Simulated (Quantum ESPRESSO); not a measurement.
# Angle-resolved view of the (100) face of bcc Be (8-atom slab), part 5 of 7

Aim: the bands that angle-resolved photoemission would see on the (100) face of bcc Be (8-atom slab), and the vacuum level.

Quantum ESPRESSO 7.5; DFT, PBEsol, plane waves, ultrasoft GBRV pseudopotentials, scalar-relativistic.

So far. Step 2 (The crystal that the slab is cut from): The run ends at a pressure of -1.94 GPa. Step 6 (Projected DOS and spectra): The DOS rests on a finite mesh, so a small value at the Fermi level is uncertain. At the Fermi level the DOS is 1.04 states/eV a cell, and on the broadened curves Be 2p holds 87 % of the total there.

This is not the structure that Be takes at ambient pressure and room temperature (hexagonal, No. 194); it is a model or a phase of other conditions.

## Step 7: Bands by layer

The bands are solved at chosen points on the fixed potential, and their plane-wave coefficients give each state's share by layer.

The input, bands.in:

```
&control
  calculation = 'bands'
  prefix = 'pes'
  outdir = './tmp'
  pseudo_dir = './pp'
  verbosity = 'high'
/
&system
  ibrav = 0
  nat = 8
  ntyp = 1
  ecutwfc = 40.0
  ecutrho = 200.0
  occupations = 'smearing'
  nbnd = 24
  smearing = 'fd'
  degauss = 0.00367
/
&electrons
  conv_thr = 4.8e-08
  mixing_beta = 0.3
  electron_maxstep = 120
  mixing_mode = 'local-TF'
  diago_full_acc = .true.
/
ATOMIC_SPECIES
Be 9.0122 be_pbesol_v1.4.uspp.F.UPF
CELL_PARAMETERS angstrom
 2.506242000 0.000000000 0.000000000
 0.000000000 2.506242000 0.000000000
 0.000000000 0.000000000 21.771847040
ATOMIC_POSITIONS crystal
Be 1.000000000 1.000000000 0.699693630
Be 0.500000000 0.500000000 0.644725230
Be 1.000000000 1.000000000 0.586709830
Be 0.500000000 0.500000000 0.528778470
Be 1.000000000 1.000000000 0.471221530
Be 0.500000000 0.500000000 0.413290170
Be 1.000000000 1.000000000 0.355274770
Be 0.500000000 0.500000000 0.300306370
K_POINTS crystal
48
 0.50000000 0.50000000 0.00000000 1
 0.47500000 0.47500000 0.00000000 1
 0.45000000 0.45000000 0.00000000 1
 0.42500000 0.42500000 0.00000000 1
 0.40000000 0.40000000 0.00000000 1
 0.37500000 0.37500000 0.00000000 1
 ! [... 40 more points ...]
 0.50000000 0.42857143 0.00000000 1
 0.50000000 0.46428571 0.00000000 1
```

Command:

```bash
$ OMP_NUM_THREADS=1 mpirun -n 4 pw.x -nk 4 -in bands.in > bands.out
```

The program printed:

```text
[banner, memory and clock lines left out]
Program PWSCF v.7.5 starts

          URL

     Atomic positions and unit cell read from directory:
     ./tmp/pes.save/

     Message from routine setup:
     using ibrav=0 with symmetry is DISCOURAGED, use correct ibrav instead

     G-vector sticks info

     bravais-lattice index     =            0
     lattice parameter (alat)  =       4.7361  a.u.
     unit-cell volume          =     922.8644 (a.u.)^3
     number of atoms/cell      =            8
     number of atomic types    =            1
     number of electrons       =        32.00
     number of Kohn-Sham states=           24
     kinetic-energy cutoff     =      40.0000  Ry
     charge density cutoff     =     200.0000  Ry
     Exchange-correlation= SLA  PW   PSX  PSC
                           (   1   4  10   8   0   0   0)

     celldm(1)=   4.736111  celldm(2)=   0.000000  celldm(3)=   0.000000
     celldm(4)=   0.000000  celldm(5)=   0.000000  celldm(6)=   0.000000

     crystal axes: (cart. coord. in units of alat)
               a(1) = (   1.000000   0.000000   0.000000 )
               a(2) = (   0.000000   1.000000   0.000000 )
               a(3) = (   0.000000   0.000000   8.687049 )

     reciprocal axes: (cart. coord. in units 2 pi/alat)
               b(1) = (  1.000000  0.000000  0.000000 )
               b(2) = (  0.000000  1.000000  0.000000 )
               b(3) = (  0.000000  0.000000  0.115114 )

     PseudoPot. # 1 for Be read from file:
     ./pp/be_pbesol_v1.4.uspp.F.UPF
     Pseudo is Ultrasoft, Zval =  4.0
     Generated by new atomic code, or converted to UPF format
     Using radial grid of  769 points,  6 beta functions with:
                l(1) =   0
                l(2) =   0
                l(3) =   0
                l(4) =   1
                l(5) =   1
                l(6) =   2
     Q(r) pseudized with 10 coefficients,  rinner =    1.000   1.000   1.000
                                                       1.000   1.000

     atomic species   valence    mass     pseudopotential
     Be                4.00     9.01220     Be( 1.00)

     16 Sym. Ops., with inversion, found ( 8 have fractional translation)

                                    s                        frac. trans.

      isym =  1     identity

 cryst.   s( 1) = (     1          0          0      )
                  (     0          1          0      )
                  (     0          0          1      )

 cart.    s( 1) = (  1.0000000  0.0000000  0.0000000 )
                  (  0.0000000  1.0000000  0.0000000 )
                  (  0.0000000  0.0000000  1.0000000 )

      isym =  2     180 deg rotation - cart. axis [0,0,1]

 cryst.   s( 2) = (    -1          0          0      )
                  (     0         -1          0      )
                  (     0          0          1      )

 cart.    s( 2) = ( -1.0000000  0.0000000  0.0000000 )
                  (  0.0000000 -1.0000000  0.0000000 )
                  (  0.0000000  0.0000000  1.0000000 )

      isym =  3     180 deg rotation - cart. axis [0,1,0]

 cryst.   s( 3) = (    -1          0          0      )    f =(  0.5000000 )
                  (     0          1          0      )       (  0.5000000 )
                  (     0          0         -1      )       (  0.0000000 )

 cart.    s( 3) = ( -1.0000000  0.0000000  0.0000000 )    f =(  0.5000000 )
                  (  0.0000000  1.0000000  0.0000000 )       (  0.5000000 )
                  (  0.0000000  0.0000000 -1.0000000 )       (  0.0000000 )

      isym =  4     180 deg rotation - cart. axis [1,0,0]

 cryst.   s( 4) = (     1          0          0      )    f =(  0.5000000 )
                  (     0         -1          0      )       (  0.5000000 )
                  (     0          0         -1      )       (  0.0000000 )

 cart.    s( 4) = (  1.0000000  0.0000000  0.0000000 )    f =(  0.5000000 )
                  (  0.0000000 -1.0000000  0.0000000 )       (  0.5000000 )
                  (  0.0000000  0.0000000 -1.0000000 )       (  0.0000000 )

      isym =  5     180 deg rotation - cart. axis [1,1,0]

 cryst.   s( 5) = (     0          1          0      )    f =(  0.5000000 )
                  (     1          0          0      )       (  0.5000000 )
                  (     0          0         -1      )       (  0.0000000 )

 cart.    s( 5) = (  0.0000000  1.0000000  0.0000000 )    f =(  0.5000000 )
                  (  1.0000000  0.0000000  0.0000000 )       (  0.5000000 )
                  (  0.0000000  0.0000000 -1.0000000 )       (  0.0000000 )

      isym =  6     180 deg rotation - cart. axis [1,-1,0]

 cryst.   s( 6) = (     0         -1          0      )    f =(  0.5000000 )
                  (    -1          0          0      )       (  0.5000000 )
                  (     0          0         -1      )       (  0.0000000 )

 cart.    s( 6) = (  0.0000000 -1.0000000  0.0000000 )    f =(  0.5000000 )
                  ( -1.0000000  0.0000000  0.0000000 )       (  0.5000000 )
                  (  0.0000000  0.0000000 -1.0000000 )       (  0.0000000 )

      isym =  7      90 deg rotation - cart. axis [0,0,-1]

 cryst.   s( 7) = (     0         -1          0      )
                  (     1          0          0      )
                  (     0          0          1      )

 cart.    s( 7) = (  0.0000000  1.0000000  0.0000000 )
                  ( -1.0000000  0.0000000  0.0000000 )
                  (  0.0000000  0.0000000  1.0000000 )

      isym =  8      90 deg rotation - cart. axis [0,0,1]

 cryst.   s( 8) = (     0          1          0      )
                  (    -1          0          0      )
                  (     0          0          1      )

 cart.    s( 8) = (  0.0000000 -1.0000000  0.0000000 )
                  (  1.0000000  0.0000000  0.0000000 )
                  (  0.0000000  0.0000000  1.0000000 )

      isym =  9     inversion

 cryst.   s( 9) = (    -1          0          0      )    f =(  0.5000000 )
[...]
cart.    s( 9) = ( -1.0000000  0.0000000  0.0000000 )    f =(  0.5000000 )
[...]
isym = 10     inv. 180 deg rotation - cart. axis [0,0,1]

 cryst.   s(10) = (     1          0          0      )    f =(  0.5000000 )
[...]
cart.    s(10) = (  1.0000000  0.0000000  0.0000000 )    f =(  0.5000000 )
[...]
isym = 11     inv. 180 deg rotation - cart. axis [0,1,0]

 cryst.   s(11) = (     1          0          0      )
[...]
cart.    s(11) = (  1.0000000  0.0000000  0.0000000 )
[...]
isym = 12     inv. 180 deg rotation - cart. axis [1,0,0]

 cryst.   s(12) = (    -1          0          0      )
[...]
6        Be     tau(   6) = (  0.5000000  0.5000000  0.4132902  )
         7        Be     tau(   7) = (  1.0000000  1.0000000  0.3552748  )
         8        Be     tau(   8) = (  0.5000000  0.5000000  0.3003064  )

     number of k points=    48  Fermi-Dirac smearing, width (Ry)=  0.0037
                       cart. coord. in units 2pi/alat
        k(    1) = (   0.5000000   0.5000000   0.0000000), wk =   0.0416667
        k(    2) = (   0.4750000   0.4750000   0.0000000), wk =   0.0416667
        k(    3) = (   0.4500000   0.4500000   0.0000000), wk =   0.0416667
        k(    4) = (   0.4250000   0.4250000   0.0000000), wk =   0.0416667
        k(    5) = (   0.4000000   0.4000000   0.0000000), wk =   0.0416667
        k(    6) = (   0.3750000   0.3750000   0.0000000), wk =   0.0416667
        k(    7) = (   0.3500000   0.3500000   0.0000000), wk =   0.0416667
        k(    8) = (   0.3250000   0.3250000   0.0000000), wk =   0.0416667
        k(    9) = (   0.3000000   0.3000000   0.0000000), wk =   0.0416667
        k(   10) = (   0.2750000   0.2750000   0.0000000), wk =   0.0416667
        k(   11) = (   0.2500000   0.2500000   0.0000000), wk =   0.0416667
        k(   12) = (   0.2250000   0.2250000   0.0000000), wk =   0.0416667
        k(   13) = (   0.2000000   0.2000000   0.0000000), wk =   0.0416667
        k(   14) = (   0.1750000   0.1750000   0.0000000), wk =   0.0416667
        k(   15) = (   0.1500000   0.1500000   0.0000000), wk =   0.0416667
        k(   16) = (   0.1250000   0.1250000   0.0000000), wk =   0.0416667
[...]
cryst. coord.
[...]
k(   41) = (   0.5000000   0.2142857   0.0000000), wk =   0.0416667
        k(   42) = (   0.5000000   0.2500000   0.0000000), wk =   0.0416667
        k(   43) = (   0.5000000   0.2857143   0.0000000), wk =   0.0416667
        k(   44) = (   0.5000000   0.3214286   0.0000000), wk =   0.0416667
        k(   45) = (   0.5000000   0.3571429   0.0000000), wk =   0.0416667
        k(   46) = (   0.5000000   0.3928571   0.0000000), wk =   0.0416667
        k(   47) = (   0.5000000   0.4285714   0.0000000), wk =   0.0416667
        k(   48) = (   0.5000000   0.4642857   0.0000000), wk =   0.0416667

     Dense  grid:    44109 G-vectors     FFT dimensions: (  24,  24, 192)

     Smooth grid:    31713 G-vectors     FFT dimensions: (  20,  20, 180)

     Dynamical RAM for                 wfc:       1.44 MB

     Dynamical RAM for     wfc (w. buffer):       1.44 MB

     Dynamical RAM for           str. fact:       0.67 MB

     Dynamical RAM for           local pot:       0.00 MB

     Dynamical RAM for          nlocal pot:       6.74 MB

     Dynamical RAM for                qrad:       1.14 MB

     Dynamical RAM for          rho,v,vnew:       4.55 MB

     Dynamical RAM for           G-vectors:       2.77 MB

     Dynamical RAM for          h,s,v(r/c):       0.11 MB

     Dynamical RAM for          <psi|beta>:       0.04 MB

     Dynamical RAM for                 psi:       2.89 MB

     Dynamical RAM for                hpsi:       2.89 MB

     Dynamical RAM for                spsi:       2.89 MB

     Dynamical RAM for      wfcinit/wfcrot:       2.90 MB

     Dynamical RAM for           addusdens:      22.04 MB

     The potential is recalculated from file :
     ./tmp/pes.save/charge-density

     negative rho (up, down):  4.744E-05 0.000E+00
     Starting wfcs are   40 randomized atomic wfcs

     Band Structure Calculation
     Davidson diagonalization with overlap

     Computing kpt #:     1  of    12 on this pool

     Computing kpt #:     2  of    12 on this pool

     Computing kpt #:     3  of    12 on this pool

     Computing kpt #:     4  of    12 on this pool

     Computing kpt #:     5  of    12 on this pool

     Computing kpt #:     6  of    12 on this pool

     Computing kpt #:     7  of    12 on this pool

     Computing kpt #:     8  of    12 on this pool

     Computing kpt #:     9  of    12 on this pool

     Computing kpt #:    10  of    12 on this pool

     Computing kpt #:    11  of    12 on this pool

     Computing kpt #:    12  of    12 on this pool

     ethr =  1.50E-10,  avg # of iterations = 36.2

     End of band structure calculation

          k = 0.5000 0.5000 0.0000 (  3932 PWs)   bands (ev):

   -97.7301 -97.7301 -97.0850 -97.0850 -96.9897 -96.9897 -96.7372 -96.7372
    -2.0517  -2.0517  -1.1544  -1.1544   0.3148   0.3148   2.3941   2.3941
     3.2461   3.2461   3.3306   3.3306   3.4223   3.4223   5.0001   5.0001

          k = 0.4750 0.4750 0.0000 (  3948 PWs)   bands (ev):

   -97.7302 -97.7301 -97.0851 -97.0850 -96.9899 -96.9897 -96.7373 -96.7373
    -2.1971  -2.0229  -1.3177  -1.1257   0.1076   0.3434   2.0284   2.4225
     3.2705   3.2782   3.3876   3.4060   3.5271   3.7507   4.9545   5.0283

          k = 0.4500 0.4500 0.0000 (  3954 PWs)   bands (ev):

   -97.7303 -97.7302 -97.0852 -97.0851 -96.9901 -96.9896 -96.7375 -96.7374
    -2.5809  -1.9367  -1.7378  -1.0397  -0.3895   0.4291   1.3794   2.5077
     2.8999   3.2714   3.5382   3.5496   4.0659   4.3739   5.1128   5.1818

          k = 0.4250 0.4250 0.0000 (  3952 PWs)   bands (ev):

   -97.7304 -97.7303 -97.0853 -97.0853 -96.9906 -96.9894 -96.7376 -96.7375
    -3.1034  -2.2938  -1.7931  -1.0045  -0.8964   0.5719   0.6912   2.3616
     2.6496   3.2021   3.5549   3.5688   4.8471   5.1750   5.2536   5.7956

          k = 0.4000 0.4000 0.0000 (  3954 PWs)   bands (ev):

   -97.7306 -97.7305 -97.0856 -97.0854 -96.9913 -96.9890 -96.7378 -96.7378
    -3.6869  -2.9016  -1.6492  -1.5923  -0.6959   0.0133   0.7716   1.7680
     2.8480   2.9910   3.5109   3.5195   5.4503   5.7891   6.1156   6.5884

          k = 0.3750 0.3750 0.0000 (  3956 PWs)   bands (ev):

   -97.7308 -97.7307 -97.0858 -97.0857 -96.9922 -96.9886 -96.7380 -96.7380
[...]
k = 0.3500 0.3500 0.0000 (  3965 PWs)   bands (ev):

[...]
k = 0.3250 0.3250 0.0000 (  3965 PWs)   bands (ev):

[...]
k = 0.3000 0.3000 0.0000 (  3949 PWs)   bands (ev):

[...]
k = 0.2750 0.2750 0.0000 (  3933 PWs)   bands (ev):

[...]
k = 0.2500 0.2500 0.0000 (  3925 PWs)   bands (ev):

[...]
k = 0.2250 0.2250 0.0000 (  3913 PWs)   bands (ev):

[...]
k = 0.2000 0.2000 0.0000 (  3933 PWs)   bands (ev):

[...]
k = 0.1750 0.1750 0.0000 (  3929 PWs)   bands (ev):

[...]
k = 0.1500 0.1500 0.0000 (  3937 PWs)   bands (ev):

[...]
k = 0.1250 0.1250 0.0000 (  3947 PWs)   bands (ev):

[...]
k = 0.5000 0.2143 0.0000 (  3944 PWs)   bands (ev):

[...]
k = 0.5000 0.2500 0.0000 (  3938 PWs)   bands (ev):

[...]
k = 0.5000 0.2857 0.0000 (  3944 PWs)   bands (ev):

[...]
k = 0.5000 0.3214 0.0000 (  3936 PWs)   bands (ev):

[...]
k = 0.5000 0.3571 0.0000 (  3952 PWs)   bands (ev):

[...]
k = 0.5000 0.3929 0.0000 (  3952 PWs)   bands (ev):

[...]
-2.5268  -2.5268  -1.6953  -1.6953  -0.3802  -0.3802   1.3207   1.3207
     3.8244   3.8244   4.1156   4.1156   4.1617   4.1617   5.2638   5.2638

          k = 0.5000 0.4286 0.0000 (  3950 PWs)   bands (ev):

   -97.7302 -97.7302 -97.0852 -97.0852 -96.9899 -96.9899 -96.7374 -96.7374
    -2.2819  -2.2819  -1.4191  -1.4191  -0.0342  -0.0342   1.7849   1.7849
     3.6583   3.6583   3.7366   3.7366   3.7646   3.7646   5.0293   5.0293

          k = 0.5000 0.4643 0.0000 (  3946 PWs)   bands (ev):

   -97.7301 -97.7301 -97.0851 -97.0851 -96.9898 -96.9898 -96.7373 -96.7373
    -2.1127  -2.1127  -1.2252  -1.2252   0.2192   0.2192   2.1951   2.1951
     3.3545   3.3545   3.4440   3.4440   3.5591   3.5591   4.9737   4.9737

     XML data file, pseudopotentials, collected wavefunctions

                                        0.00s GPU  (     525 calls)
```

It took 8.7 s on 4 MPI ranks of Intel Xeon 6975P-C (Granite Rapids), shared host.

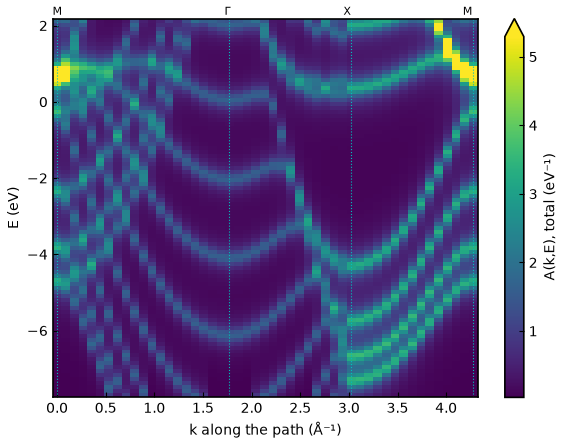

A(k,E), total over k along the path and E. Zero: Fermi level.

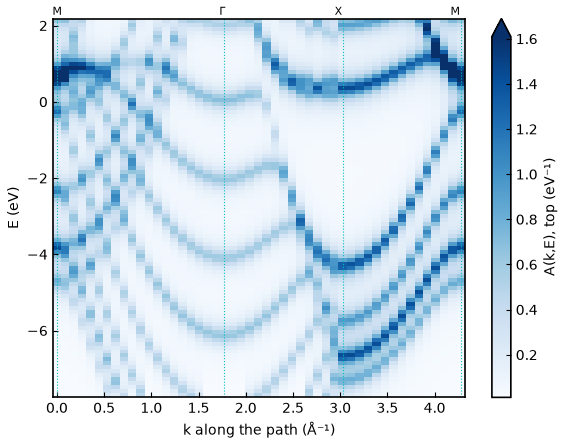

A(k,E), top over k along the path and E. Zero: Fermi level.

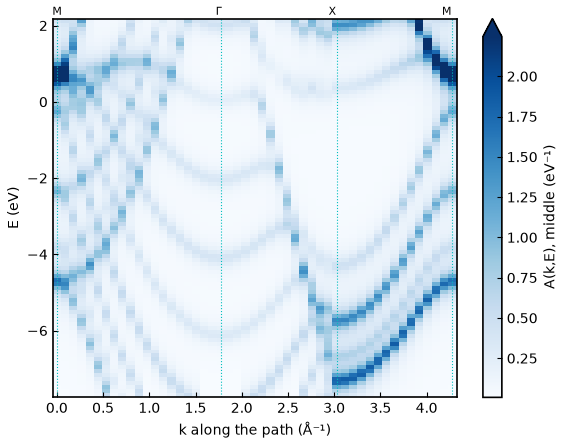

A(k,E), middle over k along the path and E. Zero: Fermi level.

Peaks of A(k,E) at the labelled points: for each region the eleven nearest the zero at most, each over 6 % of that point's highest, and the highest may be left out; weight and spread sum the levels within three half widths or 0.3 eV, so near peaks share levels. Peaks of the spectral function, the first 40 of 48 rows:

| point | weight on | E (eV) | A (1/eV) | weight near the peak | rms spread of levels (eV) |
| --- | --- | --- | --- | --- | --- |
| M | total | -4.7 | 3.378 | 2 | 0 |
| M | total | -3.8 | 3.417 | 2 | 0 |
| M | total | -2.34 | 3.34 | 2 | 0 |
| M | total | -0.26 | 3.668 | 2 | 0 |
| M | total | 0.68 | 8.721 | 6 | 0.072 |
| M | top | -4.7 | 0.819 | 0.464 | 0 |
| M | top | -3.8 | 1.449 | 0.872 | 0 |
| M | top | -2.34 | 1.12 | 0.669 | 0 |
| M | top | -0.26 | 1.236 | 0.685 | 0 |
| M | top | 0.66 | 2.492 | 1.707 | 0.073 |
| M | middle | -4.7 | 1.74 | 1.072 | 0 |
| M | middle | -3.82 | 0.521 | 0.257 | 0 |
| M | middle | -2.34 | 1.101 | 0.662 | 0 |
| M | middle | -0.26 | 1.197 | 0.63 | 0 |
| M | middle | 0.7 | 3.778 | 2.586 | 0.068 |
| Γ | total | -6.12 | 1.615 | 1 | 0 |
| Γ | total | -4.1 | 1.629 | 1 | 0 |
| Γ | total | -2.04 | 1.633 | 1 | 0 |
| Γ | total | 0.04 | 1.637 | 1 | 0 |
| Γ | total | 2.04 | 1.684 | 1 | 0 |
| Γ | top | -6.12 | 0.643 | 0.398 | 0 |
| Γ | top | -4.1 | 0.614 | 0.377 | 0 |
| Γ | top | -2.04 | 0.633 | 0.388 | 0 |
| Γ | top | 0.04 | 0.696 | 0.428 | 0 |
| Γ | top | 2.04 | 0.536 | 0.322 | 0 |
| Γ | middle | -6.12 | 0.329 | 0.203 | 0 |
| Γ | middle | -4.1 | 0.399 | 0.246 | 0 |
| Γ | middle | -2.04 | 0.362 | 0.223 | 0 |
| Γ | middle | 0.04 | 0.231 | 0.139 | 0 |
| Γ | middle | 2.04 | 0.451 | 0.279 | 0 |
| X | total | -7.32 | 3.525 | 2 | 0 |
| X | total | -6.68 | 3.622 | 2 | 0 |
| X | total | -5.74 | 3.436 | 2 | 0 |
| X | total | -4.3 | 3.288 | 2 | 0 |
| X | total | 0.34 | 3.234 | 2 | 0 |
| X | total | 2.02 | 3.236 | 2 | 0 |
| X | top | -7.32 | 0.818 | 0.428 | 0 |
| X | top | -6.68 | 1.441 | 0.838 | 0 |
| X | top | -5.74 | 0.954 | 0.539 | 0 |
| X | top | -4.3 | 1.407 | 0.864 | 0 |

States with weight above 0.08 nearest the zero at M of the zone, within the window kept, -7.9 to 2.2 eV (levels that the program groups as degenerate share a row):

```
E (eV)  weight, total  weight, top  weight, middle
 -4.71           2.00         0.46            1.07
 -3.81           2.00         0.87            0.26
 -2.34           2.00         0.67            0.66
 -0.26           2.00         0.69            0.63
  0.59           2.00         0.71            0.57
  0.68           2.00         0.51            0.99
  0.77           2.00         0.49            1.02
```

States with weight above 0.08 nearest the zero at Γ of the zone, within the window kept, -7.9 to 2.2 eV (levels that the program groups as degenerate share a row):

```
E (eV)  weight, total  weight, top  weight, middle
 -6.12           1.00         0.40            0.20
 -4.09           1.00         0.38            0.25
 -2.04           1.00         0.39            0.22
  0.03           1.00         0.43            0.14
  2.04           1.00         0.32            0.28
```

States with weight above 0.08 nearest the zero at X of the zone, within the window kept, -7.9 to 2.2 eV (levels that the program groups as degenerate share a row):

| E (eV) | weight, total | weight, top | weight, middle |
| --- | --- | --- | --- |
| -7.33 | 2.00 | 0.43 | 1.15 |
| -6.68 | 2.00 | 0.84 | 0.32 |
| -5.74 | 2.00 | 0.54 | 0.92 |
| -4.30 | 2.00 | 0.86 | 0.27 |
| 0.35 | 2.00 | 0.90 | 0.20 |
| 2.02 | 2.00 | 0.55 | 0.90 |

(Continued in part 6 of 7.)

[Logs are printed without paths, hosts, clocks, repeated set-up lines and the standing remarks that a program may print on its own settings, such as how far it seeks lower states.]

[Hosts, paths, dates, database ids (printed as entryN), source tags and the programs' standing remarks are cut or masked in the printed files.]

[Maps of the electrostatic potential energy from the unnamed code leave out the sawtooth potential of an applied field or a dipole correction, so their vacuum need not be flat; work functions include it.]
